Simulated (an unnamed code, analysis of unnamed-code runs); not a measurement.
# V_S in Al2ZnS4 (Fd-3m), charge +2, part 2 of 2

How does the lattice of Al2ZnS4 (Fd-3m) respond to V_S at charge +2, and which states lie at the filling edge? The model is a cell of 56 host atoms with 1 S taken out.

unnamed code; plane-wave PAW DFT, PBEsol; relaxation and single points of a defect supercell at fixed charge in a uniform background.

So far: Set-up; Relaxation, PBEsol.

## (3) Levels and charges at this geometry

Level of this step: plane-wave PAW DFT, PBEsol; single point of a charged defect supercell on the structure relaxed with PBEsol; PAW set soft_1 (unnamed code).

The relaxed structure is kept and the sampling changed to a 2×2×2 shifted mesh. This run also reports how far each state near the gap is spread.

The sampling is now a 2×2×2 shifted mesh.

qp2.point/input.yaml

```yaml
crystal:
  checkpoint: "../qp2.relax_smeared.run"
  host: checkpoint
total_charge: 2
basis:
  ecutwfc: 420
  xc_grid: 2
hamiltonian:
  xc: pbesol
  pseudopotentials: { kind: paw, paw: { folder: soft_1 }, xc_functional: pbe }
kpoints:
  mp_grid: { grid: [2, 2, 2], shift: [0.5, 0.5, 0.5] }
scf:
  occupations: { method: fermi_dirac, width: 0.01 }
  max_iter: 80
output:
  forces: true
  eigenvalues: true
  charged_corrections:
    epsilon: 6.54
    static_epsilon: 11.03
    defect_position: [0.384074, 0.615926, 0.615926]
  eigenstates: { localisation: true }
  populations: true
  band_densities: [{ bands: [v1, v1] }, { bands: [c1, c1] }]
  write_density: true
  write_potential: true
  volumetric_format: npy
  elf: true
checkpoint:
  read: "../qp2.relax_smeared.run"
  write: "../qp2.point.run"
  compress: false
  write_wavefunctions: false
  write_every: 100000
```

Launch:

```sh
$ dft run input.yaml --threads 4 --pin off --max-ram 11304MiB --backend cpu --events-out ev --progress --plain --runs-dir out
```

Numbers of over 12 decimals in the logs are rounded to 6 here.

Output:

```text
[...]
Warning: the atoms were moved onto the symmetric positions of the space group found under crystal.symmetry.tolerance 1.0e-5 (fractional; [...]
Warning: at least one further symmetry operation maps every atom of the structure, as the run holds it, onto an atom to within 2.04e-5 (fractional), and is not used: no operation is sought that the atoms, as the run holds them, miss by more than 2.00e-5, [...]
Warning: checkpoint.read: the run can stay near the saved state's solution: 49 site(s) moved relative to the saved geometry (max |Δs| = 6.784e-6 fractional); [...]
crystal.checkpoint: the structure is that of <dir>, a `relax` run, at its step 7: its result, under pbesol at a charge of 2 e; 55 atoms read, 0 with a starting moment; crystal.structure_sha256 for this input is
[...]
Crystal: 55 atoms, lattice volume = 992.076 Å³
Basis set: ecut = 420 eV, 19381 PW (Γ), exchange–correlation on 144×144×144 points (8 copies of the dense FFT grid, shifted against one another)
Bands: 219, of which v1, the nominal top of the filled ones, is band 164 counted from 1 (163 counted from 0)
Symmetry: 2 space group operations
[...]
k-points: 3 of 8 (time reversal used)
[...]
iter 1 solved again at ethr=1.02e-5 eV; its pass at ethr=3.10e-3 eV (dr2=3.36e-2 eV) is discarded
[...]
SCF iter   9: F=-62143.397635 eV  HF=-62143.397635 eV  |F-HF|=7.57e-8  |Δ(HF+E_count)|=   1.24e-7  Δρ=1.46e-6  dr2=3.63e-8  ethr=3.05e-11  ⟨swp⟩=15.3  Hψ=5615  notcnv=0
SCF 1 converged in 9 iterations: F = -62143.397635 eV  dr2 = 3.63e-8
[...]
SCF converged after 9 iterations
Free energy (F): -62143.397635 eV
[...]
Internal energy: -62143.397635 eV  (E = F + TS)
E sigma→0 (E₀):  -62143.397635 eV
Fermi energy:    7.156085 eV
[...]
--- Forces (eV/Å), atoms counted from 1 ---
  atom   1  Al     0.00654819     0.00445204    -0.00624502
  atom   2  Al    -0.00369540    -0.00729088     0.01716496
  [... 3 atoms left out ...]
  atom   6  Al     0.00654819    -0.00624502     0.00445204
  [... 5 atoms left out ...]
  atom  12  Al    -0.00399689    -0.00633168    -0.00633168
  [... 5 atoms left out ...]
  atom  18  Zn     0.00902725    -0.00858284    -0.00858284
  [... 10 atoms left out ...]
  atom  29  S     -0.00486187     0.03849569     0.01844473
  [... 2 atoms left out ...]
  atom  32  S      0.01406547    -0.01971703    -0.01971703
  [... 10 atoms left out ...]
  atom  43  S     -0.01818687     0.03838204     0.00470261
  [... 1 atom left out ...]
  atom  45  S     -0.03868004     0.00487445     0.01803450
  [... 4 atoms left out ...]
  atom  50  S      0.01975866    -0.01959217    -0.01421440
  [... 4 atoms left out ...]
  atom  55  S      0.01975866    -0.01421440    -0.01959217
  max |Σ_I F_I| component: 3.27e-5 eV/Å
--- Charged-cell corrections in eV (Makov–Payne, q = +2.000 e, ε = 6.540 of the electrons, 11.030 with the ions) ---
[...]
E_corr1          = +1.252739  (monopole, q²α_M/2εL)
  F Makov-Payne    = n/a  (the rows are of the electrons' constant alone; dft place-levels tells what screens the charge)
[...]
--- Band table (eV) ---
[...]
[... further k-points left out ...]
--- Löwdin populations: 55 sites ---
  site symbol       q [e]
     0     Al      2.4760
     1     Al      2.5381
  [... 3 atoms left out ...]
     5     Al      2.4760
  [... 5 atoms left out ...]
    11     Al      2.4760
  [... 5 atoms left out ...]
    17     Zn     10.7173
  [... 10 atoms left out ...]
    28      S      6.4135
  [... 2 atoms left out ...]
    31      S      6.3767
  [... 10 atoms left out ...]
    42      S      6.4135
  [... 1 atom left out ...]
    44      S      6.4135
  [... 4 atoms left out ...]
    49      S      6.3766
  [... 4 atoms left out ...]
    54      S      6.3766
  spilling = 0.009826 (of n_electrons = 328.000000)
--- Band densities, each state counted as filled ---
  window                                       electrons  max residual (eV)  cut levels
  bands: [v1, v1]                               2.000000             1.8e-9           1
  bands: [c1, c1]                               2.000000             2.2e-4           0
```

Wall time 62 s (4 threads of Arm Neoverse V2, shared host); peak memory 3.1 GiB.

Under PBEsol at a 2×2×2 shifted mesh the largest force component on this structure is 0.04 eV/Å.

From eigenstates.tsv, first k-point; energies on the run's zero. The participation number counts the atoms that a state is spread over, of 55; bands count from 0.

| spin | band | energy (eV) | occupation | participation | largest share on | share |
| --- | --- | --- | --- | --- | --- | --- |
| both | 158 | 5.483 | 2.00 | 30.1 | S42 | 0.07 |
| both | 159 | 5.698 | 2.00 | 28.3 | S38 | 0.08 |
| both | 160 | 5.726 | 2.00 | 28.4 | S38 | 0.08 |
| both | 161 | 5.773 | 2.00 | 33.3 | S39 | 0.05 |
| both | 162 | 5.823 | 2.00 | 35.9 | S25 | 0.06 |
| both | 163 | 5.897 | 2.00 | 37.5 | S30 | 0.05 |
| both | 164 | 8.532 | 0.00 | 29.5 | Zn18 | 0.11 |
| both | 165 | 8.829 | 0.00 | 47.9 | Al12 | 0.04 |
| both | 166 | 9.094 | 0.00 | 39.7 | Al1 | 0.05 |
| both | 167 | 9.116 | 0.00 | 33.5 | Al1 | 0.07 |
| both | 168 | 9.538 | 0.00 | 35.0 | Al12 | 0.07 |

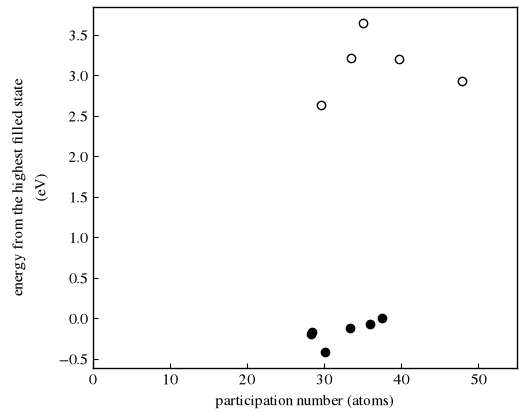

States next to the filling edge at the first k-point: energy against spread. Filled marks are occupied, open marks empty.

Under PBEsol at the first k-point of a 2×2×2 shifted mesh, the highest filled state is spread over 37 of 55 atoms, and the lowest empty one, 2.64 eV above it, is spread over 30 of 55 atoms.

Valence electrons by atom (Löwdin), nearest atoms first, with the excess over far atoms of the same element, which can also hold differences between inequivalent host sites (the log counts sites from 0):

| atom | distance from the centre (Å) | electrons | excess |
| --- | --- | --- | --- |
| Al6 | 2.72 | 2.476 | -0.063 |
| Al12 | 2.72 | 2.476 | -0.063 |
| Al1 | 2.73 | 2.476 | -0.063 |
| Zn18 | 3.00 | 10.717 | 0.028 |
| S55 | 3.18 | 6.377 | -0.041 |
| S32 | 3.19 | 6.377 | -0.041 |
| S50 | 3.19 | 6.377 | -0.041 |
| S29 | 3.48 | 6.414 | -0.004 |

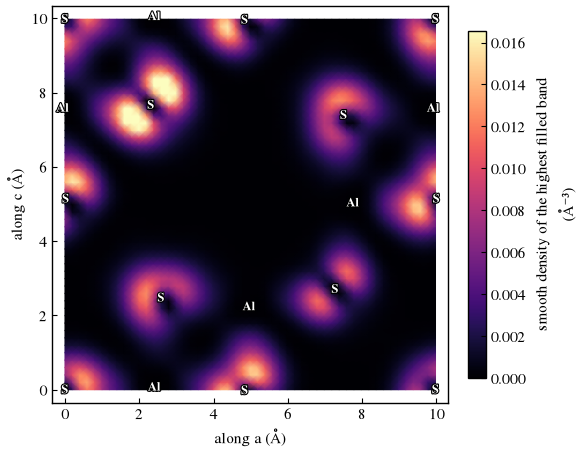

Smooth density of the highest filled band in the ac plane at fractional y = 0.616, through the centre, with atoms of Al and S within 0.45 Å of it.

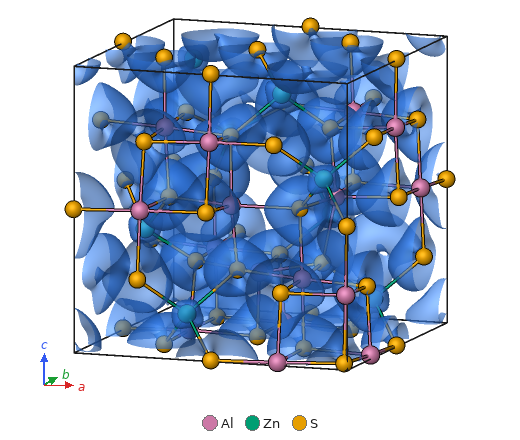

Surface of smooth density of the highest filled band = 0.0033 Å⁻³, which holds about 70 % of the integral of its size. Bonds to atoms that aren't drawn are left out.

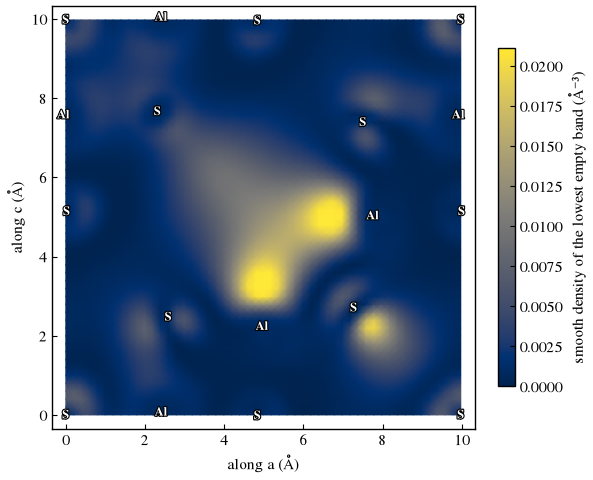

Smooth density of the lowest empty band in the ac plane at fractional y = 0.616, through the centre, with atoms of Al and S within 0.45 Å of it.

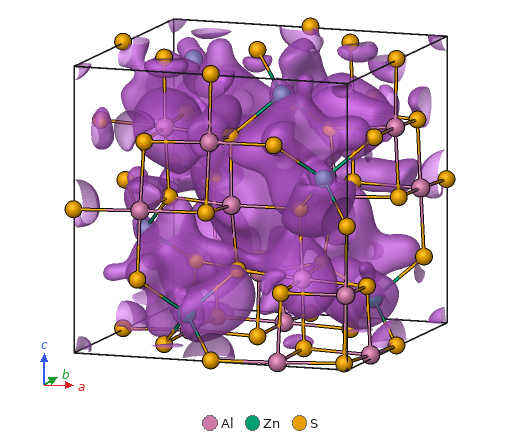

Surface of smooth density of the lowest empty band = 0.0023 Å⁻³, which holds about 70 % of the integral of its size. Bonds to atoms that aren't drawn are left out.

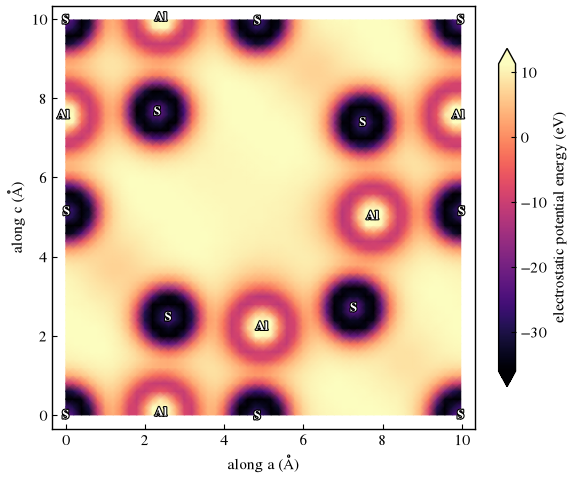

Electrostatic potential energy in the ac plane at fractional y = 0.616, through the centre, with atoms of Al and S within 0.45 Å of it. With pseudopotentials it is smooth inside the atoms' cores, unlike the true potential.

From the caveats of place-levels on the PBEsol run of this state at a 2×2×2 shifted mesh, each cut to its opening words:

- charge +2: it parts from the run at its places by a charge that spreads by about 2.5 Å along one vector (1.7 Å or more is wide), by its potential at epsilon 6.54, taken [...]
- charge +2: its displacements don't fall off away from the defect: farther atoms stand 0.017 Å off the host's places

## (4) Summary of results

- charge: +2
- total moment: none, the run has no spin polarisation
- energy gained in the first finished relaxation of this state as set up: 2.36 eV, from the randomly displaced start
- largest displacement from the ideal sites: 0.68 Å
- atoms nearest to the centre: Al 2.72, Al 2.72, Al 2.73, Zn 3.00, S 3.18, S 3.19, S 3.19 Å
- highest filled state at the first k-point: spread over 37 of 55 atoms
- lowest empty state at the first k-point: 2.64 eV above it, spread over 30 of 55 atoms

What this shows: At charge +2 the cell relaxes by 2.36 eV from its start (a figure that depends in part on that start) in its first finished relaxation; after the last one (PBEsol) atoms stand up to 0.68 Å from the ideal sites; at the first k-point the highest filled state is spread over 37 of 55 atoms and the lowest empty one lies 2.64 eV above it. place-levels (PBEsol) holds charge +2 at 0 μB, and puts (+2/+1) at 1.65 eV (no change of the lowest state) above the valence top, with a gap of 2.37 eV. The energy fell by 2.362 eV from the randomly displaced start; against the sites as typed, Zn18 ends farthest off, by 0.68 Å, once the mean shift is taken out. Against a neutral run at the same places, place-levels reads the difference in charge as wide (2.53 Å where it is widest against the cell, wide from 1.73 Å); the carrier so read can be that of either run. Limits: PBEsol makes the gap too small and tends to spread out bound carriers.

[Logs are printed without paths, hosts, clocks, repeated set-up lines and the standing remarks that a program may print on its own settings, such as how far it seeks lower states.]

[Hosts, paths, dates, database ids (printed as entryN), source tags and the programs' standing remarks are cut or masked in the printed files.]

[A defect's name tells the site on which it was built; relaxed atoms can leave that site.]

[For some hosts the program warned that the k-mesh of the response run may be too coarse for force constants and the static dielectric constant; such warnings are not shown here.]
